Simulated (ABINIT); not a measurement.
CSO: positron calculation (part 1 of 2)

CSO (R3m, 3 atoms in the cell), computed with Kohn-Sham DFT of a periodic cell, PBEsol, JTH PAW PBE v2.0, no spin polarisation (ABINIT 10.8.3).

The structure derives from a Materials Project entry.

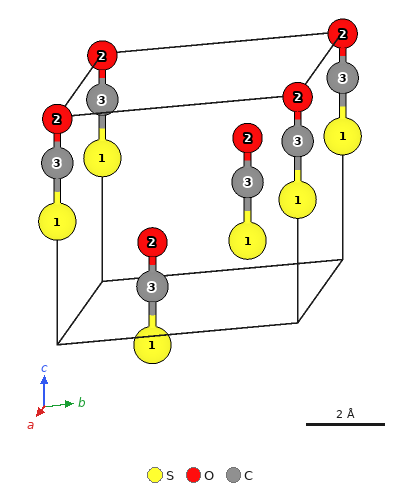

**Figure 1.** The structure (ball-and-stick view of the cell 3 times as large as that of the calculation, set on its symmetry axes, seen slightly off an axis; atoms are numbered from 1 in the order of the input). An atom can appear more than once, as a periodic image.

Input file:
```
ndtset 2

pp_dirpath "./"
pseudos "S.GGA_PBE-JTH.xml, O.GGA_PBE-JTH.xml, C.GGA_PBE-JTH.xml"

acell 3*1.0 Angstrom
rprim
     3.2939890256     1.9017854506     2.0235195782
    -3.2939890256     1.9017854506     2.0235195782
     0.0000000000    -3.8035709013     2.0235195782
ntypat 3
znucl 16 8 6
natom 3
typat 1 2 3
xred
   0.5410040000   0.5410040000   0.5410040000
   0.9914930000   0.9914930000   0.9914930000
   0.7977030000   0.7977030000   0.7977030000

ecut 517.016339 eV
pawecutdg 38.0
pawovlp -1

ixc -116133

nstep 80

iomode 3
prteig 0
prtebands 0
prtwf 0

kptopt1 1
ngkpt1 5 5 5
nshiftk1 1
shiftk1 0.0 0.0 0.0
nband1 12
occopt1 3
tsmear1 0.05 eV
tolvrs1 1.0e-10
prtden1 1

positron2 1
ixcpositron2 3
getden2 1
kptopt2 0
nkpt2 1
kpt2 0.0 0.0 0.0
nband2 1
occopt2 2
occ2 1.0
posocc2 1.0
toldfe2 1.0e-7
nline2 10
nnsclo2 2
optforces2 0
optstress2 0
prtden2 0
```

Launch command:
```bash
abinit run.abi > log 2>&1
```

Output:
```
.Version 10.8.3 of ABINIT
 DATASET    1 : space group R3 m (#160); Bravais hR (rhombohedral)
================================================================================
 Values of the parameters that define the memory need for DATASET  1.
     intxc =       0    ionmov =       0      iscf =      17    lmnmax =       8
     lnmax =       4     mgfft =      32  mpssoang =       2    mqgrid =    3001
     natom =       3  nloc_mem =       2    nspden =       1   nspinor =       1
    nsppol =       1      nsym =       6    n1xccc =       1    ntypat =       3
    occopt =       3   xclevel =       2
       mpw =        2052          nfft =       32768          nkpt =          19
 PAW method is used; the additional fine FFT grid is defined by:
   mgfftf=        48    nfftf =    110592
================================================================================
================================================================================

 DATASET    2 : space group R3 m (#160); Bravais hR (rhombohedral)
================================================================================
 Values of the parameters that define the memory need for DATASET  2.
     intxc =       0    ionmov =       0      iscf =      17    lmnmax =       8
     lnmax =       4     mgfft =      32  mpssoang =       2    mqgrid =    3001
     natom =       3  nloc_mem =       2    nspden =       1   nspinor =       1
    nsppol =       1      nsym =       6    n1xccc =       1    ntypat =       3
    occopt =       2   xclevel =       2
       mpw =        1009          nfft =       32768          nkpt =           1
 PAW method is used; the additional fine FFT grid is defined by:
   mgfftf=        48    nfftf =    110592
================================================================================
================================================================================

--------------------------------------------------------------------------------
------------- Echo of variables that govern the present computation ------------
--------------------------------------------------------------------------------
 -outvars: echo values of preprocessed input variables --------
            acell      1.8897261259E+00  1.8897261259E+00  1.8897261259E+00 Bohr
              amu      3.20660000E+01  1.59994000E+01  1.20110000E+01
             ecut      1.90000000E+01 Hartree
           getden1          0
           getden2          1
              ixc     -116133
      ixcpositron1          1
      ixcpositron2          3
           jdtset        1    2
           kptopt1          1
           kptopt2          0
         kptrlatt        5    0    0      0    5    0      0    0    5
          kptrlen1     4.07079018E+01
          kptrlen2     3.00000000E+01
            natom           3
            nband1         12
            nband2          1
           ndtset           2
            ngfft          32      32      32
          ngfftdg          48      48      48
             nkpt1         19
             nkpt2          1
            nline1          4
            nline2         10
           nnsclo1          0
           nnsclo2          2
            nstep          80
             nsym           6
           ntypat           3
           occopt1          3
           occopt2          2
        optforces1          2
        optforces2          0
        optstress1          1
        optstress2          0
        pawecutdg      3.80000000E+01 Hartree
          pawovlp     -1.0000000000E+00
         positron1          0
         positron2          1
           prtden1          1
           prtden2          0
        prtebands           0
           prteig           0
            prtwf           0
            rprim      3.2939890256E+00  1.9017854506E+00  2.0235195782E+00
                      -3.2939890256E+00  1.9017854506E+00  2.0235195782E+00
                       0.0000000000E+00 -3.8035709013E+00  2.0235195782E+00
           shiftk1     0.00000000E+00  0.00000000E+00  0.00000000E+00
           shiftk2     5.00000000E-01  5.00000000E-01  5.00000000E-01
          spgroup         160
           toldfe1     0.00000000E+00 Hartree
           toldfe2     1.00000000E-07 Hartree
           tolvrs1     1.00000000E-10
           tolvrs2     0.00000000E+00
           tsmear1     1.83746611E-03 Hartree
           tsmear2     1.00000000E-02 Hartree
            typat      1  2  3
           useylm           1
           xangst     -7.1305947445E-17 -5.4100597526E-11  3.2841965577E+00
                       6.1499139718E-17 -9.9149541113E-11  6.0189164914E+00
                       1.6834535634E-16 -7.9769947503E-11  4.8425029143E+00
            xcart     -1.3474871182E-16 -1.0223531257E-10  6.2062320376E+00
                       1.1621653105E-16 -1.8736547821E-10  1.1374103744E+01
                       3.1812661805E-16 -1.5074335386E-10  9.1510042719E+00
             xred      5.4100400000E-01  5.4100400000E-01  5.4100400000E-01
                       9.9149300000E-01  9.9149300000E-01  9.9149300000E-01
                       7.9770300000E-01  7.9770300000E-01  7.9770300000E-01
            znucl       16.00000    8.00000    6.00000

================================================================================

 chkinp: Checking input parameters for consistency, jdtset=   1.

 chkinp: Checking input parameters for consistency, jdtset=   2.

================================================================================
== DATASET  1 ==================================================================

--- !DatasetInfo
iteration_state: {dtset: 1, }
dimensions: {natom: 3, nkpt: 19, mband: 12, nsppol: 1, nspinor: 1, nspden: 1, mpw: 2052, }
cutoff_energies: {ecut:  19.0, pawecutdg:  38.0, }
electrons: {nelect:   1.60000000E+01, charge:   0.00000000E+00, occopt:   3.00000000E+00, tsmear:   1.83746611E-03, }
meta: {optdriver: 0, ionmov: 0, optcell: 0, iscf: 17, paral_kgb: 0, }
...

 Real(R)+Recip(G) space primitive vectors, cartesian coordinates (Bohr,Bohr^-1):
 R(1)=  6.2247371  3.5938537  3.8238978  G(1)=  0.0803247  0.0463755  0.0871711
 R(2)= -6.2247371  3.5938537  3.8238978  G(2)= -0.0803247  0.0463755  0.0871711
 R(3)=  0.0000000 -7.1877073  3.8238978  G(3)=  0.0000000 -0.0927509  0.0871711
 Unit cell volume ucvol=  5.1326179E+02 bohr^3
 Angles (23,13,12)=  9.97359550E+01  9.97359550E+01  9.97359550E+01 degrees

 Coarse grid specifications (used for wave-functions):

 getcut: wavevector=  0.0000  0.0000  0.0000  ngfft=  32  32  32
         ecut(hartree)=     19.000   => boxcut(ratio)=   2.00396

 Fine grid specifications (used for densities):

 getcut: wavevector=  0.0000  0.0000  0.0000  ngfft=  48  48  48
         ecut(hartree)=     38.000   => boxcut(ratio)=   2.12461

--- Pseudopotential description ------------------------------------------------
- pspini: atom type   1  psp file is ./S.GGA_PBE-JTH.xml
 Pseudopotential format is: paw10
 basis_size (lnmax)=  4 (lmn_size=  8), orbitals=   0   0   1   1
 Spheres core radius: rc_sph= 1.90380259
 Shapefunction is SIN type: shapef(r)=[sin(pi*r/rshp)/(pi*r/rshp)]**2
 Radius for shape functions =  1.40128485
 Compensation charge density is not taken into account in XC energy/potential

- pspini: atom type   2  psp file is ./O.GGA_PBE-JTH.xml
 Pseudopotential format is: paw10
 basis_size (lnmax)=  4 (lmn_size=  8), orbitals=   0   0   1   1
 Spheres core radius: rc_sph= 1.41465230
 Shapefunction is SIN type: shapef(r)=[sin(pi*r/rshp)/(pi*r/rshp)]**2
 Radius for shape functions =  1.20231231
 Compensation charge density is not taken into account in XC energy/potential

- pspini: atom type   3  psp file is ./C.GGA_PBE-JTH.xml
 Pseudopotential format is: paw10
 basis_size (lnmax)=  4 (lmn_size=  8), orbitals=   0   0   1   1
 Spheres core radius: rc_sph= 1.50736703
 Shapefunction is SIN type: shapef(r)=[sin(pi*r/rshp)/(pi*r/rshp)]**2
 Radius for shape functions =  1.30052589
 Compensation charge density is not taken into account in XC energy/potential

   1.95216001E+02                                ecore*ucvol(ha*bohr**3)
--------------------------------------------------------------------------------

================================================================================

--- !BeginCycle
iteration_state: {dtset: 1, }
solver: {iscf: 17, nstep: 80, nline: 4, wfoptalg: 10, }
tolerances: {tolvrs: 1.00E-10, }
...

     iter   Etot(hartree)      deltaE(h)  residm     nres2
 ETOT  1  -32.122182192771    -3.212E+01 5.384E-02 1.280E+01
 ETOT  2  -32.113414736891     8.767E-03 8.511E-04 7.316E+00
 ETOT  3  -32.100694530121     1.272E-02 1.246E-03 3.468E-01
 ETOT  4  -32.100767634838    -7.310E-05 1.011E-04 5.650E-02
 ETOT  5  -32.100717463070     5.017E-05 2.615E-05 8.105E-03
 ETOT  6  -32.100778834900    -6.137E-05 6.841E-06 4.496E-04
 ETOT  7  -32.100783867071    -5.032E-06 3.209E-06 1.079E-04
 ETOT  8  -32.100785876818    -2.010E-06 5.480E-07 1.324E-05
 ETOT  9  -32.100786070638    -1.938E-07 3.468E-07 2.176E-06
 ETOT 10  -32.100786087396    -1.676E-08 4.497E-08 1.381E-07
 ETOT 11  -32.100786088770    -1.374E-09 3.159E-08 1.492E-08
 ETOT 12  -32.100786089028    -2.582E-10 3.949E-09 3.425E-09
 ETOT 13  -32.100786089064    -3.543E-11 2.935E-09 2.236E-10
 ETOT 14  -32.100786089062     1.918E-12 3.469E-10 1.486E-11

 At SCF step   14       nres2   =  1.49E-11 < tolvrs=  1.00E-10 =>converged.

 Cartesian components of stress tensor (hartree/bohr^3)
  sigma(1 1)=  9.27944911E-06  sigma(3 2)=  1.23599368E-14
  sigma(2 2)=  9.27944911E-06  sigma(3 1)=  0.00000000E+00
  sigma(3 3)=  7.43370603E-05  sigma(2 1)=  0.00000000E+00

--- !ResultsGS
iteration_state: {dtset: 1, }
comment   : Summary of ground state results
lattice_vectors:
- [  6.2247371,   3.5938537,   3.8238978, ]
- [ -6.2247371,   3.5938537,   3.8238978, ]
- [  0.0000000,  -7.1877073,   3.8238978, ]
lattice_lengths: [   8.14158,    8.14158,    8.14158, ]
lattice_angles: [ 99.736,  99.736,  99.736, ] # degrees, (23, 13, 12)
lattice_volume:   5.1326179E+02
convergence: {deltae:  1.918E-12, res2:  1.486E-11, residm:  3.469E-10, diffor: null, }
etotal    :  -3.21007861E+01
entropy   :   0.00000000E+00
fermie    :   1.29443098E-02
cartesian_stress_tensor: # hartree/bohr^3
- [  9.27944911E-06,   0.00000000E+00,   0.00000000E+00, ]
- [  0.00000000E+00,   9.27944911E-06,   1.23599368E-14, ]
- [  0.00000000E+00,   1.23599368E-14,   7.43370603E-05, ]
pressure_GPa:  -9.1103E-01
xred      :
- [  5.4100E-01,   5.4100E-01,   5.4100E-01,  S]
- [  9.9149E-01,   9.9149E-01,   9.9149E-01,  O]
- [  7.9770E-01,   7.9770E-01,   7.9770E-01,  C]
cartesian_forces: # hartree/bohr
- [  4.01216062E-21,   6.58475874E-20,   5.03582915E-04, ]
- [  8.51173715E-20,   1.18147808E-19,  -1.31476897E-02, ]
- [ -8.91295321E-20,  -1.83995395E-19,   1.26441068E-02, ]
force_length_stats: {min:   5.03582915E-04, max:   1.31476897E-02, mean:   8.76512647E-03, }
...

 Integrated electronic density in atomic spheres:
 ------------------------------------------------
 Atom  Sphere_radius  Integrated_density
    1        1.90380          3.67307168
    2        1.41465          4.65589021
    3        1.50737          2.76980976

================================================================================

 ----iterations are completed or convergence reached----

 Mean square residual over all n,k,spin=   15.285E-13; max=  34.689E-11
 reduced coordinates (array xred) for    3 atoms
       0.541004000000      0.541004000000      0.541004000000
       0.991493000000      0.991493000000      0.991493000000
       0.797703000000      0.797703000000      0.797703000000
 rms dE/dt=  4.0287E-02; max dE/dt=  5.0082E-02; dE/dt below (all hartree)
    1      -0.002119000276     -0.002119000276     -0.002119000276
    2       0.050082071230      0.050082071230      0.050082071230
    3      -0.048543122955     -0.048543122955     -0.048543122955

 cartesian coordinates (angstrom) at end:
    1     -0.00000000000000    -0.00000000005410     3.28419655765354
    2      0.00000000000000    -0.00000000009915     6.01891649144476
    3      0.00000000000000    -0.00000000007977     4.84250291426662

 cartesian forces (hartree/bohr) at end:
    1      0.00000000000000     0.00000000000000     0.00050358291542
    2      0.00000000000000     0.00000000000000    -0.01314768970117
    3     -0.00000000000000    -0.00000000000000     0.01264410678575
 frms,max,avg= 6.0826600E-03 1.3147690E-02   0.000E+00  0.000E+00  5.056E-05 h/b
```
